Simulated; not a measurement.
Molecular dynamics, with input and output: CCl₃HfNO

The run: molecular dynamics of CCl₃HfNO. Method and program: RKS BLYP-d3bjatm/def2-SVP.

The geometry comes from this level: PBE0-D4/def2-TZVP. Figures and captions count atoms from 1; the log counts them from 0 in places.

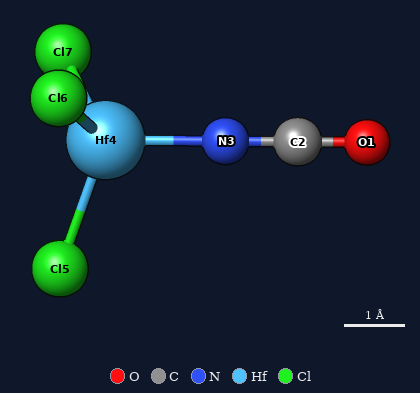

*The structure as given in the input (ball-and-stick view, seen at a tilt; atoms are numbered from 1 in the order of the input). Sticks mark near contacts.*

Bond lengths as drawn: Cl–Hf 2.32 Å, C–N 1.21 Å, C–O 1.16 Å and Hf–N 2.00 Å.

The input:
```yaml
crystal:
  periodic: [false, false, false]
  atoms:
    - {symbol: O, position_ang: [0.898815, -2.455435, 2.048163]}
    - {symbol: C, position_ang: [0.585203, -1.598194, 1.333307]}
    - {symbol: N, position_ang: [0.259232, -0.707104, 0.590285]}
    - {symbol: Hf, position_ang: [-0.283009, 0.772908, -0.644927]}
    - {symbol: Cl, position_ang: [-2.235378, 0.157252, -1.745627]}
    - {symbol: Cl, position_ang: [-0.646091, 2.699796, 0.603185]}
    - {symbol: Cl, position_ang: [1.421218, 1.130777, -2.184397]}
basis:
  gaussian: {orbitals: def2-SVP}
hamiltonian: {xc: {name: BLYP}, dispersion: d3bjatm}
md: {timestep: 1 fs, n_steps: 20, ensemble: nve, temperature: 300, initial_velocities: maxwell_boltzmann, seed: 235}
```

Machine: 4 threads of Arm Neoverse V2, 23 GiB of memory available, shared host.

Run as:
```bash
dft run in.yaml --threads 4 --pin off --events-out ev --progress --plain --max-ram 11315MiB
```

Output:
```
Functional definition: BLYP
  name "BLYP"
  cite "Becke, Phys. Rev. A 38, 3098 (1988) doi:10.1103/PhysRevA.38.3098"
  cite "Lee, Yang & Parr, Phys. Rev. B 37, 785 (1988) doi:10.1103/PhysRevB.37.785"
  parameter beta = 0.0042
  parameter a = 0.04918
  parameter b = 0.132
  parameter c = 0.2533
  parameter d = 0.349
  exchange = b88_x(beta = beta)
  correlation = lyp_c(a = a, b = b, c = c, d = d)
1372 factors; their error is unknown
mean field evaluation 1: about -43431.4982 eV, gradient 6.7e1 eV
mean field evaluation 2: about -43348.3029 eV, gradient 1.9e2 eV
mean field evaluation 4: about -43437.2759 eV, gradient 3.9e1 eV
mean field evaluation 8: about -43440.4187 eV, gradient 5.5e-1 eV
mean field evaluation 16: about -43440.3185 eV, gradient 2.5e-3 eV
mean field -43440.31852480 eV, -1596.4022608808 hartree, gradient 4.7e-5 eV, S^2 0.000000; 0 other end points of the search recorded, 0 dependent functions left out
the calculation of the forces begins
reference -43440.31895173 eV, -1596.4022765704 hartree; 42, 42 occupied and 86, 86 virtual orbitals, 1372 factors
md step     0: t =     0.00 fs  T =   300.0 K  F+E_penalty+E_count = -43440.86212520 eV  E_kin = 0.193890 eV  conserved = -43440.66823520 eV  (32 SCF iters)
these checks for a lower state are left out or cut short: starts, cluster_reference, orbital_swaps, neighbouring_geometries, increment
1372 factors; their error is unknown
mean field -43440.32934367 eV, -1596.4026584669 hartree, gradient 1.9e-5 eV, S^2 0.000000; 0 other end points of the search recorded, 0 dependent functions left out
[... from here on the field's lines of each further geometry are left out, up to the last ...]
md step     1: t =     1.00 fs  T =   316.5 K  F+E_penalty+E_count = -43440.87307681 eV  E_kin = 0.204585 eV  conserved = -43440.66849137 eV  (34 SCF iters)
md step     2: t =     2.00 fs  T =   327.1 K  F+E_penalty+E_count = -43440.88008437 eV  E_kin = 0.211411 eV  conserved = -43440.66867387 eV  (34 SCF iters)
md step     3: t =     3.00 fs  T =   327.5 K  F+E_penalty+E_count = -43440.88036620 eV  E_kin = 0.211635 eV  conserved = -43440.66873078 eV  (34 SCF iters)
md step     4: t =     4.00 fs  T =   316.3 K  F+E_penalty+E_count = -43440.87307548 eV  E_kin = 0.204416 eV  conserved = -43440.66865974 eV  (34 SCF iters)
md step     5: t =     5.00 fs  T =   295.3 K  F+E_penalty+E_count = -43440.85935685 eV  E_kin = 0.190864 eV  conserved = -43440.66849310 eV  (33 SCF iters)
md step     6: t =     6.00 fs  T =   268.6 K  F+E_penalty+E_count = -43440.84185537 eV  E_kin = 0.173576 eV  conserved = -43440.66827912 eV  (34 SCF iters)
md step     7: t =     7.00 fs  T =   241.2 K  F+E_penalty+E_count = -43440.82396243 eV  E_kin = 0.155894 eV  conserved = -43440.66806859 eV  (34 SCF iters)
md step     8: t =     8.00 fs  T =   218.3 K  F+E_penalty+E_count = -43440.80901251 eV  E_kin = 0.141106 eV  conserved = -43440.66790607 eV  (34 SCF iters)
md step     9: t =     9.00 fs  T =   203.9 K  F+E_penalty+E_count = -43440.79957471 eV  E_kin = 0.131751 eV  conserved = -43440.66782415 eV  (34 SCF iters)
md step    10: t =    10.00 fs  T =   199.8 K  F+E_penalty+E_count = -43440.79694124 eV  E_kin = 0.129104 eV  conserved = -43440.66783745 eV  (34 SCF iters)
md step    11: t =    11.00 fs  T =   205.7 K  F+E_penalty+E_count = -43440.80089454 eV  E_kin = 0.132954 eV  conserved = -43440.66794075 eV  (34 SCF iters)
md step    12: t =    12.00 fs  T =   219.2 K  F+E_penalty+E_count = -43440.80978906 eV  E_kin = 0.141679 eV  conserved = -43440.66811007 eV  (34 SCF iters)
md step    13: t =    13.00 fs  T =   236.2 K  F+E_penalty+E_count = -43440.82093589 eV  E_kin = 0.152630 eV  conserved = -43440.66830619 eV  (34 SCF iters)
md step    14: t =    14.00 fs  T =   251.8 K  F+E_penalty+E_count = -43440.83123054 eV  E_kin = 0.162749 eV  conserved = -43440.66848122 eV  (34 SCF iters)
md step    15: t =    15.00 fs  T =   262.0 K  F+E_penalty+E_count = -43440.83791935 eV  E_kin = 0.169333 eV  conserved = -43440.66858600 eV  (34 SCF iters)
md step    16: t =    16.00 fs  T =   264.2 K  F+E_penalty+E_count = -43440.83936604 eV  E_kin = 0.170783 eV  conserved = -43440.66858346 eV  (34 SCF iters)
md step    17: t =    17.00 fs  T =   258.6 K  F+E_penalty+E_count = -43440.83562371 eV  E_kin = 0.167161 eV  conserved = -43440.66846298 eV  (34 SCF iters)
md step    18: t =    18.00 fs  T =   248.1 K  F+E_penalty+E_count = -43440.82858701 eV  E_kin = 0.160335 eV  conserved = -43440.66825230 eV  (54 SCF iters)
md step    19: t =    19.00 fs  T =   237.5 K  F+E_penalty+E_count = -43440.82153807 eV  E_kin = 0.153519 eV  conserved = -43440.66801901 eV  (34 SCF iters)
the calculation of the forces begins
reference -43440.28565022 eV, -1596.4010527624 hartree; 42, 42 occupied and 86, 86 virtual orbitals, 1372 factors
1372 factors; their error is unknown
mean field evaluation 192: about -43440.2851 eV, gradient 3.0e-1 eV
mean field -43440.28522245 eV, -1596.4010370422 hartree, gradient 2.0e-5 eV, S^2 0.000000; 1 other end points of the search recorded, 0 dependent functions left out
the calculation of the forces begins
reference -43440.28565022 eV, -1596.4010527624 hartree; 42, 42 occupied and 86, 86 virtual orbitals, 1372 factors
md step    20: t =    20.00 fs  T =   232.5 K  F+E_penalty+E_count = -43440.81808765 eV  E_kin = 0.150237 eV  conserved = -43440.66785025 eV  (54 SCF iters)
```

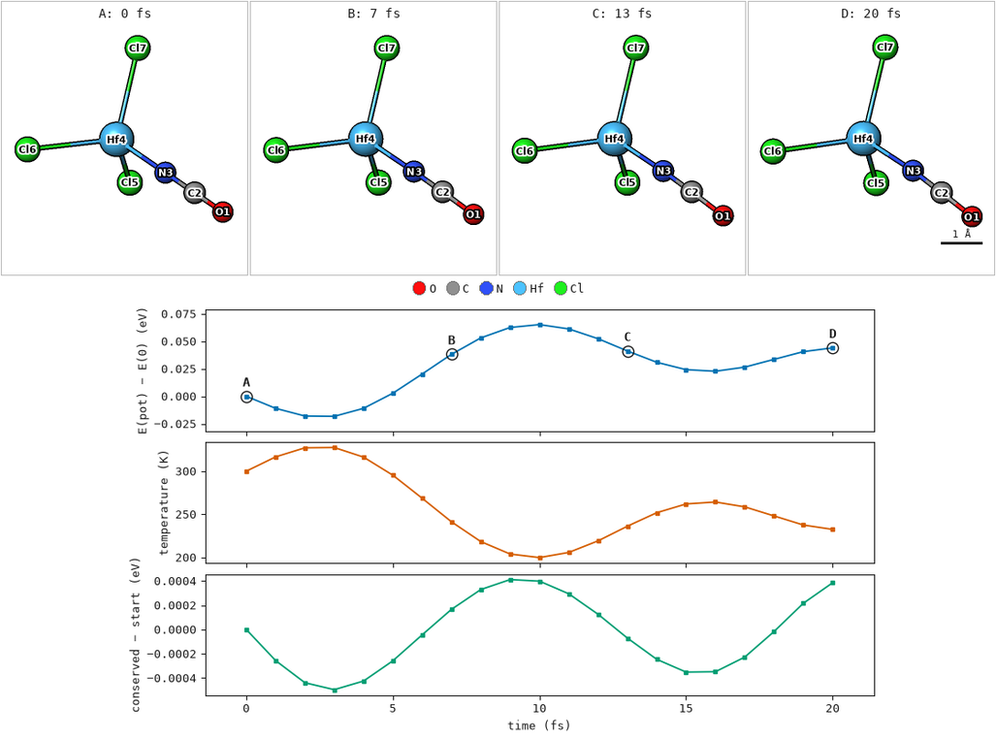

*Frames of the molecular dynamics (ball-and-stick, seen at a tilt) above the curves, on which the letters mark them.*

The trajectory kept here has 21 frames over 20 fs. The temperature starts at 300 K, ranges from 200 to 327 K and averages 238 K over the second half. The potential energy ends 0.044 eV above its first value. The conserved quantity stays within 0.00091 eV. After an unweighted best fit of the last frame on the first, the root-mean-square displacement is 0.08 Å.

```
Total energy: -43440.81851542 eV, -1596.4206351974 hartree
Atom 0 at     0.808789    -2.546784     2.071759 Å, force     0.612844    -1.085011     1.214309 eV/Å
Atom 1 at     0.644582    -1.600315     1.410117 Å, force    -0.497383    -0.520942    -0.284309 eV/Å
Atom 2 at     0.364023    -0.710765     0.646437 Å, force    -0.494727     2.228369    -1.576197 eV/Å
Atom 3 at    -0.274090     0.778985    -0.658290 Å, force     0.549205    -0.460196     1.318776 eV/Å
Atom 4 at    -2.239361     0.164936    -1.724914 Å, force    -0.502360    -0.215363    -0.284791 eV/Å
Atom 5 at    -0.702243     2.712322     0.634109 Å, force     0.055877    -0.053133    -0.104089 eV/Å
Atom 6 at     1.415553     1.123362    -2.227612 Å, force     0.276544     0.106275    -0.283698 eV/Å
Dipole moment:    -0.011450     0.068345    -0.094511 e Å
```

Trajectory as extended XYZ (Å, eV, eV/Å), 21 frames, from step=0 to step=20:
```
7
Properties=species:S:1:pos:R:3:forces:R:3 step=0 time_fs=0.0 energy=-43440.86212 temperature=300.0
O     0.8988   -2.4554    2.0482    0.5816  -1.5896   1.3255
C     0.5852   -1.5982    1.3333   -0.0442   0.1212  -0.1008
N     0.2592   -0.7071    0.5903   -0.3712   1.0146  -0.8462
Hf   -0.2830    0.7729   -0.6449   -0.0146   0.0448  -0.0349
Cl   -2.2354    0.1573   -1.7456   -0.5132  -0.1734  -0.2833
Cl   -0.6461    2.6998    0.6032   -0.0929   0.4989   0.3392
Cl    1.4212    1.1308   -2.1844    0.4546   0.0834  -0.3995
7
Properties=species:S:1:pos:R:3:forces:R:3 step=1 time_fs=1.0 energy=-43440.87308 temperature=316.5
O     0.8933   -2.4637    2.0500    0.4609  -1.1270   0.9954
C     0.5917   -1.5925    1.3383   -0.0505  -0.1565   0.0160
N     0.2616   -0.7046    0.5887   -0.2342   0.7908  -0.6045
Hf   -0.2826    0.7731   -0.6457   -0.0123   0.1053  -0.0156
Cl   -2.2339    0.1583   -1.7436   -0.5486  -0.1882  -0.3030
Cl   -0.6488    2.6995    0.6041   -0.0887   0.4865   0.3291
Cl    1.4196    1.1301   -2.1854    0.4733   0.0892  -0.4173
7
Properties=species:S:1:pos:R:3:forces:R:3 step=2 time_fs=2.0 energy=-43440.88008 temperature=327.1
O     0.8880   -2.4726    2.0524    0.3267  -0.5842   0.6113
C     0.5982   -1.5869    1.3434   -0.0630  -0.4598   0.1391
N     0.2638   -0.7016    0.5867   -0.0727   0.4995  -0.3044
Hf   -0.2822    0.7732   -0.6465   -0.0155   0.1808  -0.0091
Cl   -2.2325    0.1592   -1.7418   -0.5819  -0.2026  -0.3214
Cl   -0.6515    2.6993    0.6052   -0.0839   0.4720   0.3179
Cl    1.4182    1.1295   -2.1865    0.4902   0.0943  -0.4334
7
Properties=species:S:1:pos:R:3:forces:R:3 step=3 time_fs=3.0 energy=-43440.88037 temperature=327.5
O     0.8829   -2.4819    2.0552    0.1999  -0.0202   0.2215
C     0.6046   -1.5817    1.3485   -0.0979  -0.7410   0.2298
N     0.2659   -0.6983    0.5845    0.1064   0.1587   0.0391
Hf   -0.2818    0.7734   -0.6472   -0.0219   0.2644  -0.0101
Cl   -2.2313    0.1601   -1.7399   -0.6128  -0.2164  -0.3383
Cl   -0.6542    2.6993    0.6063   -0.0787   0.4556   0.3056
Cl    1.4169    1.1289   -2.1877    0.5051   0.0990  -0.4475
7
Properties=species:S:1:pos:R:3:forces:R:3 step=4 time_fs=4.0 energy=-43440.87308 temperature=316.3
O     0.8779   -2.4912    2.0581    0.0949   0.5135  -0.1349
C     0.6110   -1.5770    1.3538   -0.1633  -0.9650   0.2631
N     0.2682   -0.6948    0.5824    0.2939  -0.2081   0.4057
Hf   -0.2813    0.7736   -0.6480   -0.0289   0.3486  -0.0125
Cl   -2.2303    0.1610   -1.7382   -0.6411  -0.2294  -0.3537
Cl   -0.6569    2.6994    0.6076   -0.0732   0.4374   0.2919
Cl    1.4157    1.1283   -2.1891    0.5176   0.1032  -0.4597
7
Properties=species:S:1:pos:R:3:forces:R:3 step=5 time_fs=5.0 energy=-43440.85936 temperature=295.3
O     0.8730   -2.5002    2.0609    0.0198   0.9782  -0.4312
C     0.6172   -1.5732    1.3594   -0.2586  -1.1135   0.2303
N     0.2706   -0.6915    0.5805    0.4784  -0.5730   0.7713
Hf   -0.2809    0.7737   -0.6488   -0.0335   0.4252  -0.0102
Cl   -2.2294    0.1618   -1.7366   -0.6665  -0.2413  -0.3674
Cl   -0.6597    2.6996    0.6089   -0.0673   0.4174   0.2770
Cl    1.4146    1.1278   -2.1905    0.5276   0.1070  -0.4698
7
Properties=species:S:1:pos:R:3:forces:R:3 step=6 time_fs=6.0 energy=-43440.84185 temperature=268.6
O     0.8681   -2.5086    2.0635   -0.0233   1.3488  -0.6524
C     0.6232   -1.5702    1.3651   -0.3771  -1.1830   0.1365
N     0.2733   -0.6886    0.5791    0.6482  -0.9070   1.1097
Hf   -0.2805    0.7740   -0.6495   -0.0331   0.4868   0.0027
Cl   -2.2288    0.1625   -1.7351   -0.6884  -0.2519  -0.3793
Cl   -0.6625    2.7000    0.6102   -0.0611   0.3959   0.2604
Cl    1.4137    1.1273   -2.1921    0.5347   0.1104  -0.4775
7
Properties=species:S:1:pos:R:3:forces:R:3 step=7 time_fs=7.0 energy=-43440.82396 temperature=241.2
O     0.8632   -2.5162    2.0656   -0.0355   1.6116  -0.7925
C     0.6290   -1.5682    1.3709   -0.5084  -1.1808  -0.0047
N     0.2765   -0.6863    0.5785    0.7916  -1.1828   1.3955
Hf   -0.2801    0.7742   -0.6503   -0.0253   0.5268   0.0313
Cl   -2.2283    0.1631   -1.7337   -0.7064  -0.2610  -0.3891
Cl   -0.6653    2.7004    0.6117   -0.0545   0.3726   0.2422
Cl    1.4130    1.1268   -2.1938    0.5386   0.1136  -0.4828
7
Properties=species:S:1:pos:R:3:forces:R:3 step=8 time_fs=8.0 energy=-43440.80901 temperature=218.3
O     0.8583   -2.5228    2.0673   -0.0203   1.7615  -0.8517
C     0.6343   -1.5671    1.3768   -0.6411  -1.1199  -0.1753
N     0.2803   -0.6848    0.5789    0.8986  -1.3775   1.6072
Hf   -0.2797    0.7745   -0.6511   -0.0084   0.5403   0.0794
Cl   -2.2280    0.1637   -1.7324   -0.7200  -0.2683  -0.3966
Cl   -0.6681    2.7009    0.6132   -0.0477   0.3475   0.2223
Cl    1.4124    1.1263   -2.1957    0.5388   0.1163  -0.4852
7
Properties=species:S:1:pos:R:3:forces:R:3 step=9 time_fs=9.0 energy=-43440.79957 temperature=203.9
O     0.8534   -2.5283    2.0685    0.0179   1.7997  -0.8342
C     0.6390   -1.5670    1.3825   -0.7644  -1.0155  -0.3570
N     0.2847   -0.6843    0.5803    0.9618  -1.4742   1.7281
Hf   -0.2793    0.7748   -0.6518    0.0188   0.5244   0.1489
Cl   -2.2279    0.1642   -1.7312   -0.7287  -0.2735  -0.4016
Cl   -0.6709    2.7016    0.6148   -0.0405   0.3205   0.2004
Cl    1.4119    1.1259   -2.1977    0.5352   0.1187  -0.4846
7
Properties=species:S:1:pos:R:3:forces:R:3 step=10 time_fs=10.0 energy=-43440.79694 temperature=199.8
O     0.8484   -2.5328    2.0692    0.0740   1.7319  -0.7470
C     0.6432   -1.5676    1.3879   -0.8691  -0.8837  -0.5322
N     0.2897   -0.6848    0.5830    0.9764  -1.4626   1.7475
Hf   -0.2789    0.7751   -0.6526    0.0563   0.4789   0.2397
Cl   -2.2280    0.1646   -1.7301   -0.7323  -0.2767  -0.4040
Cl   -0.6738    2.7023    0.6164   -0.0330   0.2917   0.1767
Cl    1.4116    1.1255   -2.1998    0.5275   0.1206  -0.4808
7
Properties=species:S:1:pos:R:3:forces:R:3 step=11 time_fs=11.0 energy=-43440.80090 temperature=205.7
O     0.8435   -2.5362    2.0694    0.1432   1.5685  -0.5992
C     0.6467   -1.5690    1.3928   -0.9476  -0.7410  -0.6852
N     0.2954   -0.6863    0.5869    0.9409  -1.3388   1.6607
Hf   -0.2784    0.7755   -0.6533    0.1032   0.4061   0.3497
Cl   -2.2283    0.1650   -1.7291   -0.7304  -0.2778  -0.4035
Cl   -0.6766    2.7031    0.6181   -0.0251   0.2610   0.1513
Cl    1.4115    1.1251   -2.2021    0.5158   0.1220  -0.4736
7
Properties=species:S:1:pos:R:3:forces:R:3 step=12 time_fs=12.0 energy=-43440.80979 temperature=219.2
O     0.8387   -2.5387    2.0693    0.2205   1.3234  -0.4023
C     0.6494   -1.5709    1.3973   -0.9946  -0.6040  -0.8019
N     0.3017   -0.6887    0.5919    0.8562  -1.1046   1.4686
Hf   -0.2780    0.7759   -0.6540    0.1577   0.3106   0.4746
Cl   -2.2288    0.1653   -1.7282   -0.7231  -0.2767  -0.4002
Cl   -0.6795    2.7039    0.6198   -0.0169   0.2285   0.1243
Cl    1.4114    1.1248   -2.2044    0.5001   0.1228  -0.4631
7
Properties=species:S:1:pos:R:3:forces:R:3 step=13 time_fs=13.0 energy=-43440.82094 temperature=236.2
O     0.8341   -2.5403    2.0689    0.3010   1.0147  -0.1692
C     0.6513   -1.5734    1.4011   -1.0070  -0.4893  -0.8707
N     0.3087   -0.6919    0.5979    0.7265  -0.7680   1.1781
Hf   -0.2776    0.7763   -0.6547    0.2174   0.1988   0.6091
Cl   -2.2295    0.1655   -1.7274   -0.7103  -0.2736  -0.3940
Cl   -0.6823    2.7049    0.6216   -0.0083   0.1946   0.0960
Cl    1.4115    1.1245   -2.2069    0.4807   0.1229  -0.4493
7
Properties=species:S:1:pos:R:3:forces:R:3 step=14 time_fs=14.0 energy=-43440.83123 temperature=251.8
O     0.8296   -2.5414    2.0685    0.3801   0.6637   0.0850
C     0.6524   -1.5762    1.4041   -0.9841  -0.4113  -0.8834
N     0.3161   -0.6956    0.6047    0.5588  -0.3436   0.8025
Hf   -0.2772    0.7767   -0.6554    0.2793   0.0781   0.7466
Cl   -2.2303    0.1656   -1.7268   -0.6922  -0.2686  -0.3850
Cl   -0.6852    2.7059    0.6233    0.0005   0.1593   0.0667
Cl    1.4118    1.1242   -2.2096    0.4577   0.1224  -0.4323
7
Properties=species:S:1:pos:R:3:forces:R:3 step=15 time_fs=15.0 energy=-43440.83792 temperature=262.0
O     0.8253   -2.5421    2.0680    0.4532   0.2940   0.3444
C     0.6528   -1.5794    1.4065   -0.9289  -0.3793  -0.8383
N     0.3239   -0.6995    0.6121    0.3633   0.1466   0.3622
Hf   -0.2767    0.7771   -0.6560    0.3403  -0.0437   0.8806
Cl   -2.2314    0.1657   -1.7262   -0.6693  -0.2620  -0.3734
Cl   -0.6880    2.7069    0.6251    0.0096   0.1232   0.0370
Cl    1.4121    1.1240   -2.2123    0.4318   0.1212  -0.4124
7
Properties=species:S:1:pos:R:3:forces:R:3 step=16 time_fs=16.0 energy=-43440.83937 temperature=264.2
O     0.8214   -2.5425    2.0678    0.5164  -0.0709   0.5930
C     0.6523   -1.5829    1.4082   -0.8478  -0.3932  -0.7419
N     0.3320   -0.7034    0.6198    0.1536   0.6715  -0.1137
Hf   -0.2762    0.7775   -0.6566    0.3978  -0.1593   1.0048
Cl   -2.2327    0.1657   -1.7258   -0.6421  -0.2541  -0.3594
Cl   -0.6909    2.7079    0.6269    0.0189   0.0867   0.0071
Cl    1.4126    1.1238   -2.2152    0.4034   0.1193  -0.3900
7
Properties=species:S:1:pos:R:3:forces:R:3 step=17 time_fs=17.0 energy=-43440.83562 temperature=258.6
O     0.8177   -2.5431    2.0680    0.5662  -0.4086   0.8161
C     0.6512   -1.5867    1.4093   -0.7514  -0.4411  -0.6109
N     0.3402   -0.7068    0.6273   -0.0540   1.1906  -0.5883
Hf   -0.2757    0.7779   -0.6571    0.4490  -0.2628   1.1141
Cl   -2.2341    0.1656   -1.7254   -0.6111  -0.2452  -0.3432
Cl   -0.6937    2.7090    0.6288    0.0282   0.0503  -0.0223
Cl    1.4132    1.1237   -2.2181    0.3731   0.1168  -0.3655
7
Properties=species:S:1:pos:R:3:forces:R:3 step=18 time_fs=18.0 energy=-43440.82859 temperature=248.1
O     0.8144   -2.5438    2.0686    0.6001  -0.7002   1.0008
C     0.6495   -1.5908    1.4099   -0.6526  -0.4990  -0.4715
N     0.3483   -0.7093    0.6345   -0.2416   1.6558  -1.0184
Hf   -0.2752    0.7783   -0.6576    0.4922  -0.3492   1.2045
Cl   -2.2357    0.1654   -1.7252   -0.5771  -0.2356  -0.3251
Cl   -0.6966    2.7101    0.6306    0.0376   0.0145  -0.0509
Cl    1.4139    1.1235   -2.2212    0.3415   0.1138  -0.3393
7
Properties=species:S:1:pos:R:3:forces:R:3 step=19 time_fs=19.0 energy=-43440.82154 temperature=237.5
O     0.8114   -2.5450    2.0698    0.6161  -0.9299   1.1364
C     0.6473   -1.5953    1.4102   -0.5646  -0.5355  -0.3539
N     0.3563   -0.7107    0.6409   -0.3927   2.0165  -1.3600
Hf   -0.2747    0.7786   -0.6580    0.5259  -0.4156   1.2732
Cl   -2.2375    0.1652   -1.7250   -0.5407  -0.2256  -0.3056
Cl   -0.6994    2.7112    0.6323    0.0468  -0.0201  -0.0783
Cl    1.4147    1.1234   -2.2244    0.3091   0.1102  -0.3119
7
Properties=species:S:1:pos:R:3:forces:R:3 step=20 time_fs=20.0 energy=-43440.81809 temperature=232.5
O     0.8088   -2.5468    2.0718    0.6128  -1.0850   1.2143
C     0.6446   -1.6003    1.4101   -0.4974  -0.5209  -0.2843
N     0.3640   -0.7108    0.6464   -0.4947   2.2284  -1.5762
Hf   -0.2741    0.7790   -0.6583    0.5492  -0.4602   1.3188
Cl   -2.2394    0.1649   -1.7249   -0.5024  -0.2154  -0.2848
Cl   -0.7022    2.7123    0.6341    0.0559  -0.0531  -0.1041
Cl    1.4156    1.1234   -2.2276    0.2765   0.1063  -0.2837
```

Results in brief:

| quantity | value |
| --- | --- |
| outcome | finished |
| mean temperature over the second half | 238 K |
| trajectory | 20 steps, 20 fs |
| ensemble | nve |
| temperature in the input | 300 K |
| time step | 1 fs |
| potential energy (last step) | −43440.8185 eV |
| mean-field energy (last step) | −43440.2857 eV |
| dispersion energy (last step) | −0.5329 eV |
| SCF solution under orbital rotations (last step) | stable |
| largest force (length of the vector) (last step) | 2.774 eV/Å |
| dipole moment (last step) | 0.56 D |
| wall time | 41 s (CPU time 2.6 min) |
| peak memory | 0.2 GiB |

Remarks:

So short a trajectory is not equilibrated.
